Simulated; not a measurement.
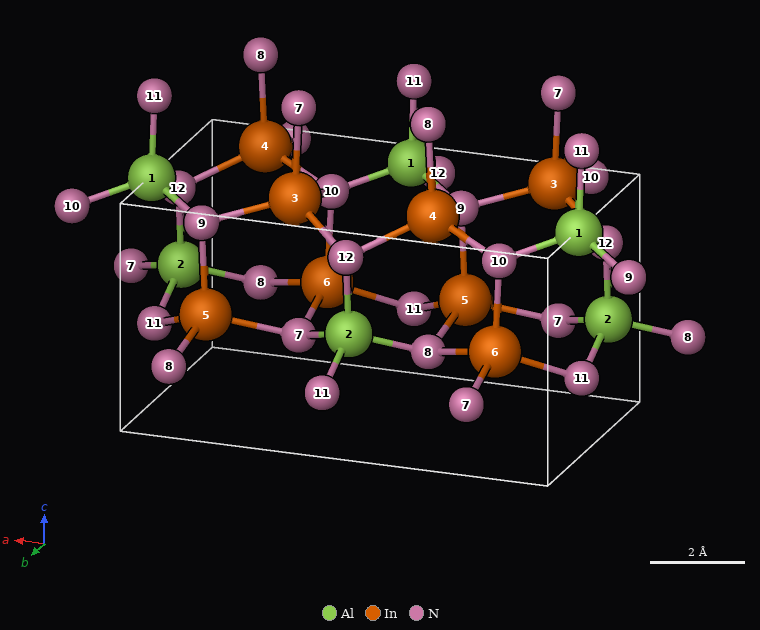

Fig. 1: The structure as given in the input (ball-and-stick view of the cell 2 times as large as that of the calculation, set on its symmetry axes, seen at an oblique angle; bonded neighbours outside the cell are drawn too; atoms are numbered from 1 in the order of the input). Near neighbours in the crystal (not all of them lie inside the picture): Al has 4 N at 1.82 Å; In has 4 N at 2.07 to 2.09 Å; N has 1 Al at 1.82 Å and 3 In at 2.07 to 2.09 Å; N has 2 Al at 1.82 Å and 2 In at 2.07 Å.

# Single-point calculation of AlIn2N3

- system: AlIn2N3 (Cmc2₁, 12 atoms in the cell)
- method: DFT, r2SCAN, plane waves, PAW, no spin polarisation

The structure derives from a Materials Project entry. Figures and captions count atoms from 1; the log counts them from 0 in places.

Input file
```yaml
crystal:
  lattice:
    - [4.9027131342, -2.8159265202, 0.0]
    - [4.9027131342, 2.8159265202, 0.0]
    - [0.0, 0.0, 5.2072385859]
  atoms:
    - { symbol: Al, position: [0.3385182804, 0.6614817196, 0.9886568257] }
    - { symbol: Al, position: [0.6614817196, 0.3385182804, 0.4886568257] }
    - { symbol: In, position: [0.9843952908, 0.3384008809, 0.9861689074] }
    - { symbol: In, position: [0.6615991191, 0.0156047092, 0.9861689074] }
    - { symbol: In, position: [0.0156047092, 0.6615991191, 0.4861689074] }
    - { symbol: In, position: [0.3384008809, 0.9843952908, 0.4861689074] }
    - { symbol: "N", position: [0.9728945555, 0.3304183954, 0.387036157] }
    - { symbol: "N", position: [0.6695816046, 0.0271054445, 0.387036157] }
    - { symbol: "N", position: [0.0271054445, 0.6695816046, 0.887036157] }
    - { symbol: "N", position: [0.3304183954, 0.9728945555, 0.887036157] }
    - { symbol: "N", position: [0.3704458952, 0.6295541048, 0.3369330458] }
    - { symbol: "N", position: [0.6295541048, 0.3704458952, 0.8369330458] }
kpoints:
  mp_grid: { grid: [6, 6, 6] }
hamiltonian:
  xc: r2scan
scf:
  occupations: { method: methfessel_paxton, width: 0.025 }
  initial_density: { chi_scale: 0.3 }
output:
  forces: true
  eigenvalues: true
  stress: true
```

Command:
```bash
dft run input.yaml --threads 2 --pin off --max-ram 5120MiB --backend cpu --events-out ev --progress --plain --runs-dir out
```

Output
```
Engine: dft, aarch64-unknown-linux-gnu
Pseudopotentials: kind: paw
Pseudopotential: Al, paw, valence charge 3, recommended cutoff 500 eV (meta_gga), Al.paw
Pseudopotential: In, paw, valence charge 13, recommended cutoff 500 eV (meta_gga), In.paw
Pseudopotential: N, paw, valence charge 5, recommended cutoff 500 eV (meta_gga), N.paw
Functional definition: r2SCAN
  parameter k0 = 0.174
  parameter k1 = 0.065
  parameter a1 = 4.9479
  exchange = r2scan_x(k0 = k0, k1 = k1, a1 = a1)
  correlation = r2scan_c
Crystal: 12 atoms, lattice volume = 143.779 Å³
Basis set: ecut = 500 eV, 3641 PW (Γ), exchange–correlation on 180×180×160 points (64 copies of the dense FFT grid, shifted against one another)
Bands: 56, of which v1, the nominal top of the filled ones, is band 44 counted from 1 (43 counted from 0)
Symmetry: 4 space group operations
Space group: Cmc21 (ITA 36), of the structure as read, at distance tolerance 5.2e-5 Å
k-points: 52 of 216 (time reversal used)
Non-local potential: Al, projectors of the file, l = 0: 2, l = 1: 2, l = 2: 1
Non-local potential: In, projectors of the file, l = 0: 2, l = 1: 2, l = 2: 2, l = 3: 2
Non-local potential: N, projectors of the file, l = 0: 2, l = 1: 2, l = 2: 1
PAW form: soft (Blöchl's): semilocal exchange-correlation on the pseudo side does not see the compensation charge
PAW frozen core: Al, regenerated for the run's functional (the file was generated under x = pbe(κ = 0.804, μ = 0.2195149727645171), c = pbe(β = 0.06672455060314922))
PAW frozen core: In, regenerated for the run's functional (the file was generated under x = pbe(κ = 0.804, μ = 0.2195149727645171), c = pbe(β = 0.06672455060314922))
PAW frozen core: N, regenerated for the run's functional (the file was generated under x = pbe(κ = 0.804, μ = 0.2195149727645171), c = pbe(β = 0.06672455060314922))
PAW one-centre angular grid: Al, 302 points (default); XC on 160 Gauss nodes
PAW one-centre angular grid: In, 590 points (default); XC on 289 of its mesh's 2783 points in the sphere
PAW one-centre angular grid: N, 302 points (default); XC on 160 Gauss nodes
Initial density: superposition of atomic densities (chi_scale 0.3, normalization cell, long waves kept (reshape's long-wave potential 0.16 eV rms))
Initial wavefunctions: pseudopotential atomic-orbital guess
Functional: x = r2scan, c = r2scan; τ floored in thin density (d = 2e-4 eV/Å³)
SCF iter   1: F=—  HF=-25848.053366 eV  |F-HF|=—  |Δ(HF+E_count)|=         —  Δρ=1.09e-1  dr2=1.71e1  dr2_τ=4.46e-1  ethr=3.10e-3  ⟨swp⟩=6.6  Hψ=12020  notcnv=0  defer=26
preconditioner: auto → Resta (q_TF=auto, 2.514 Å⁻¹)  ε∞=3.6  [insulator: Δε(μ)=1.393 eV  Ē_g=17.904 eV  σ=0.025 eV  W_gap=1.00  n_scr=28 (ndim 8)  ℏωp=29.1 eV  f_vac=0.000  D(μ)=0.00/eV (n_scr^D=0)  ε∞_Penn≈3.6]
SCF iter   2: F=—  HF=-25843.405719 eV  |F-HF|=—  |Δ(HF+E_count)|=    4.65e0  S|Δr|=    0.00e0  Δρ=4.12e-2  dr2=2.86e0  dr2_τ=1.36e-1  ethr=3.10e-3  ⟨swp⟩=3.0  Hψ=6405  notcnv=0  defer=255
SCF iter   3: F=—  HF=-25842.707921 eV  |F-HF|=—  |Δ(HF+E_count)|=   6.98e-1  S|Δr|=    0.00e0  Δρ=1.40e-2  dr2=2.54e-1  dr2_τ=4.69e-2  ethr=3.10e-3  ⟨swp⟩=3.0  Hψ=5307  notcnv=0  defer=99
automatic band count: iteration 3 solves 53 bands in place of 56: the levels show a gap, and the empty bands left out lie too high to hold charge; the band table lists the bands solved (type scf.n_extra_bands for more)
SCF iter   4: F=—  HF=-25842.701500 eV  |F-HF|=—  |Δ(HF+E_count)|=   6.42e-3  S|Δr|=    0.00e0  Δρ=3.94e-3  dr2=2.26e-2  dr2_τ=2.07e-3  ethr=2.89e-4  ⟨swp⟩=3.5  Hψ=4858  notcnv=0  defer=101
SCF iter   5: F=—  HF=-25842.703891 eV  |F-HF|=—  |Δ(HF+E_count)|=   2.39e-3  S|Δr|=    0.00e0  Δρ=9.94e-4  dr2=9.41e-4  dr2_τ=5.87e-5  ethr=2.57e-5  ⟨swp⟩=2.2  Hψ=4552  notcnv=0  defer=107
SCF iter   6: F=—  HF=-25842.704175 eV  |F-HF|=—  |Δ(HF+E_count)|=   2.85e-4  S|Δr|=    0.00e0  Δρ=3.04e-4  dr2=1.36e-4  dr2_τ=1.99e-5  ethr=1.07e-6  ⟨swp⟩=2.0  Hψ=4619  notcnv=0  defer=107
SCF iter   7: F=—  HF=-25842.704152 eV  |F-HF|=—  |Δ(HF+E_count)|=   2.36e-5  S|Δr|=    0.00e0  Δρ=9.58e-5  dr2=1.18e-5  dr2_τ=1.59e-6  ethr=1.54e-7  ⟨swp⟩=2.0  Hψ=4768  notcnv=0  defer=107
SCF iter   8: F=—  HF=-25842.704168 eV  |F-HF|=—  |Δ(HF+E_count)|=   1.64e-5  S|Δr|=    0.00e0  Δρ=1.66e-5  dr2=3.59e-7  dr2_τ=3.30e-8  ethr=1.34e-8  ⟨swp⟩=2.0  Hψ=3650  notcnv=0  defer=107
SCF iter   9: F=-25842.704168 eV  HF=-25842.704168 eV  |F-HF|=5.53e-9  |Δ(HF+E_count)|=   3.40e-8  S|Δr|=    0.00e0  Δρ=3.61e-6  dr2=1.52e-8  dr2_τ=3.27e-9  ethr=1.14e-10  ⟨swp⟩=10.6  Hψ=12906  notcnv=0
SCF 1 converged in 9 iterations: F = -25842.704168 eV  dr2 = 1.52e-8
  greatest PAW one-centre occupation: 0.985 electrons in one spin orbital (limit 2), on the In atom at site 4 (counted from 0), in its partial waves of l = 2
```

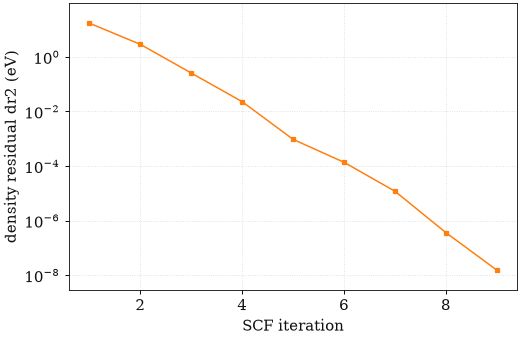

Fig. 2: Convergence of the self-consistent field: density residual dr2 against the SCF iteration. The residual falls at every step.

```
SCF converged after 9 iterations
Stability not checked: this state was not tested for a lower state beside it, because cold or Methfessel-Paxton smearing, or corrected tetrahedra, fill the levels in a way that the test cannot read (fill_not_monotonic; see scf.lower_state_search)
Free energy (F): -25842.704168 eV
Harris-Foulkes:  -25842.704168 eV  (|F-HF|=5.53e-9)
Internal energy: -25842.704168 eV  (E = F + TS)
E sigma→0 (E₀):  -25842.704168 eV
Fermi energy:    11.557425 eV
Step filling:    the computed levels leave a gap of 1.9161 eV = 76.6 smearing widths at the electron count; against every level under it full and every level over it empty, smearing changes F+E_penalty+E_count by +0.00e0 meV and its σ→0 estimate by +0.00e0 meV
--- Per-component energies (eV) ---
  E_band       = 124.004886
  E_kinetic    = 1853.302702
  E_local      = -5388.904634  (includes V_loc(G=0)·N_el)
  E_nonlocal   = 1776.292201
  E_hartree    = 2117.981015
  E_xc         = -1246.737556
  E_vxc        = -1011.547520  (∫ρ·V_xc dr)
  E_paw        = -18476.087739  (= ΣΔE_a)
  E_vpaw       = -1402.232676  (= ΣTr[D̂ρ^β])
  E_aug_tail   = 0.000135  (compensation charges beyond the density's cutoff)
  E_vtau       = 61.129028  (kinetic-family band-sum trace: ∫τ·v_τ [+ j·A + Jᵃ·Aᵃ] dr)
  E_ewald      = -6482.114873
  E_core_change = 3.564580  (= ΣΔE_core)
  E_smearing   = -0.000000  (= −TS)
  E_closure    = -0.000000  (closes the sum)
  Σ components = -25842.704168   (vs F -25842.704168, Δ=0.00e0)
--- Forces (eV/Å), atoms counted from 1 ---
  atom   1  Al     0.00000000    -0.00403745    -0.01798808
  atom   2  Al     0.00000000     0.00403745    -0.01798808
  atom   3  In    -0.00426392     0.00376399    -0.01951602
  atom   4  In     0.00426392     0.00376399    -0.01951602
  atom   5  In     0.00426392    -0.00376399    -0.01951602
  atom   6  In    -0.00426392    -0.00376399    -0.01951602
  atom   7  N     -0.13377820     0.08373844     0.07013090
  atom   8  N      0.13377820     0.08373844     0.07013090
  atom   9  N      0.13377820    -0.08373844     0.07013090
  atom  10  N     -0.13377820    -0.08373844     0.07013090
  atom  11  N      0.00000000    -0.12481932    -0.08333079
  atom  12  N      0.00000000     0.12481932    -0.08333079
  max |Σ_I F_I| component: 1.78e-4 eV/Å
--- Stress (GPa, compression-positive) ---
       26.930647       0.000000       0.000000
        0.000000      26.978191       0.000000
        0.000000       0.000000      26.488727
  P = ⅓ Tr σ = 26.7992 GPa (267.992 kbar)
--- Band table (eV; the first three rows and the last of 52) ---
  k-point 0: bands = ["-5.7618", "-5.3388", "-5.0839", "-5.0746", "-4.8864", "-4.6846", "-3.1243", "-3.0364", "-2.9720", "-2.9287", "-2.9271", "-2.8101", "-2.8001", "-2.7342", "-2.7311", "-2.7008", "-2.6875", "-2.6460", "-2.5633", "-2.5609", "-2.4546", "-1.5337", "-1.1079", "-0.7664", "-0.7497", "-0.7242", "4.2086", "5.3540", "5.4856", "5.6660", "5.8880", "6.4002", "6.5394", "7.6220", "7.7152", "7.8758", "8.1143", "8.1909", "8.2778", "9.8943", "9.9007", "10.5172", "10.5784", "10.5994", "12.5155", "15.4056", "16.2664", "16.6024", "18.3329", "18.3921", "18.8980", "18.9983", "19.4049"]
  k-point 1: bands = ["-5.6975", "-5.3258", "-5.0562", "-5.0483", "-4.8690", "-4.7025", "-3.1047", "-3.0274", "-2.9753", "-2.9413", "-2.9229", "-2.8036", "-2.7998", "-2.7870", "-2.7198", "-2.7051", "-2.6885", "-2.6552", "-2.5751", "-2.5366", "-2.4843", "-1.6708", "-1.1066", "-0.9113", "-0.7693", "-0.7467", "4.6233", "5.3478", "5.4582", "5.6326", "5.7714", "6.0681", "6.1666", "7.8109", "7.8547", "8.0601", "8.1191", "8.5796", "8.7483", "9.8400", "9.9689", "10.0125", "10.5234", "10.5385", "13.0860", "15.4311", "16.5534", "16.8432", "18.3240", "18.3983", "18.8379", "18.8442", "18.9739"]
  k-point 2: bands = ["-5.5404", "-5.3180", "-4.9980", "-4.9935", "-4.8288", "-4.7449", "-3.0568", "-3.0124", "-2.9817", "-2.9722", "-2.8671", "-2.8407", "-2.7997", "-2.7894", "-2.7666", "-2.6930", "-2.6914", "-2.6428", "-2.5803", "-2.5552", "-2.5235", "-2.1053", "-1.1015", "-1.0504", "-0.8069", "-0.7932", "4.9485", "5.0674", "5.6583", "5.7022", "5.8798", "6.0498", "6.0626", "7.3033", "7.3287", "8.2880", "8.7964", "9.0507", "9.3285", "9.5930", "10.1104", "10.1842", "10.3734", "10.3869", "14.0545", "15.4013", "17.2242", "17.4048", "18.1697", "18.2619", "18.3259", "18.4215", "18.6343"]
  k-point 51: bands = ["-5.3277", "-5.3277", "-4.9040", "-4.9040", "-4.7793", "-4.7793", "-3.0286", "-3.0286", "-2.9250", "-2.9250", "-2.8937", "-2.8937", "-2.7921", "-2.7921", "-2.6835", "-2.6835", "-2.6150", "-2.6150", "-2.5228", "-2.5228", "-1.9772", "-1.9772", "-1.9148", "-1.9148", "-1.2333", "-1.2333", "4.6228", "4.6228", "5.9505", "5.9505", "6.4701", "6.4701", "8.4208", "8.4208", "8.4803", "8.4803", "8.7442", "8.7442", "9.1223", "9.1223", "9.4357", "9.4357", "9.7809", "9.7809", "15.5645", "15.5645", "16.3334", "16.3334", "16.7100", "16.7100", "18.4660", "18.4660", "18.9417"]
```

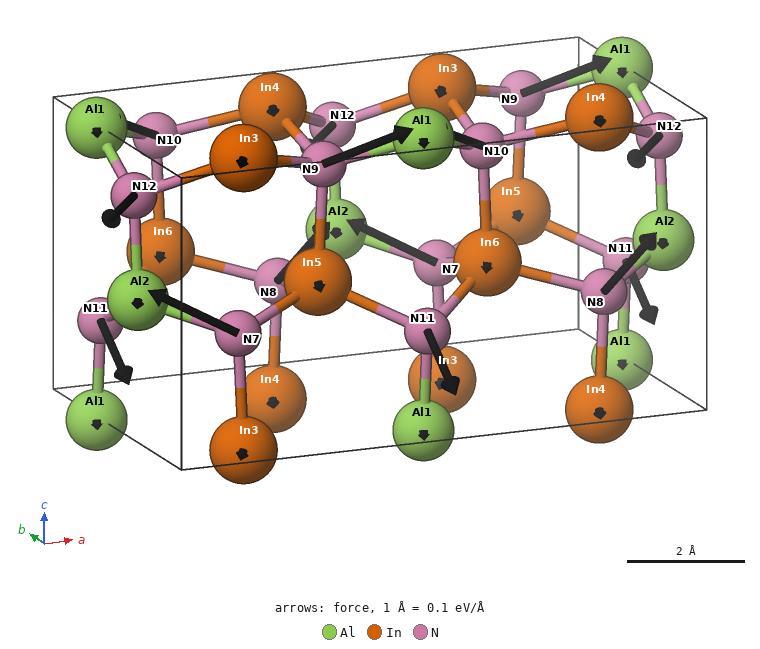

Fig. 3: Forces on the atoms as black arrows (ball-and-stick view of the cell 2 times as large as that of the calculation, set on its symmetry axes, seen slightly off an axis; atoms are numbered from 1 in the order of the input). The largest act on N7, N8, N9, N10 (0.17 eV/Å); N11, N12 (0.15 eV/Å). The geometry is not a stationary point of this energy.

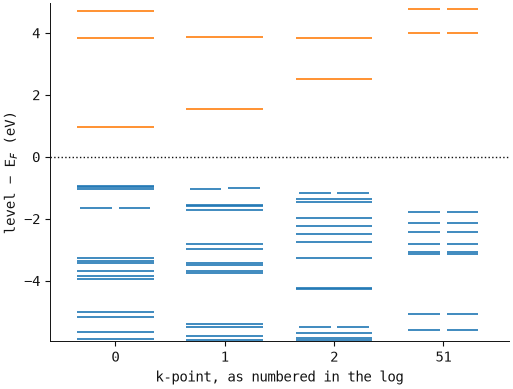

Fig. 4: Kohn–Sham levels near the Fermi level (dotted) at the few k-points that the log prints; levels within 0.02 eV of each other stand side by side. Among these points the highest filled and lowest empty levels are 1.92 eV apart, which is the gap on the mesh.

Key numbers

```tsv
quantity	value
outcome	converged
space group (tolerance 0.01 Å)	Cmc2₁ (36)
electrons treated	88
free energy	−25842.7042 eV
Fermi energy	11.557 eV
gap on the k-point mesh	1.92 eV
pressure	26.80 GPa
largest force (length of the vector)	0.173 eV/Å
hardware	2 threads of Arm Neoverse V2, 24 GiB of memory available, shared host
wall time	35 s (CPU time 70 s)
peak memory	0.86 GiB
```

Notes

Settings chosen away from the usual ones: scf.occupations.method set to methfessel_paxton (from gaussian); scf.occupations.width set to 0.025 (from 0.02); hamiltonian.xc set to r2scan (from pbesol); scf.initial_density.chi_scale set to 0.3; basis.ecutwfc removed. The cell is under a pressure of 27 GPa at this level, so it is not at its equilibrium volume.
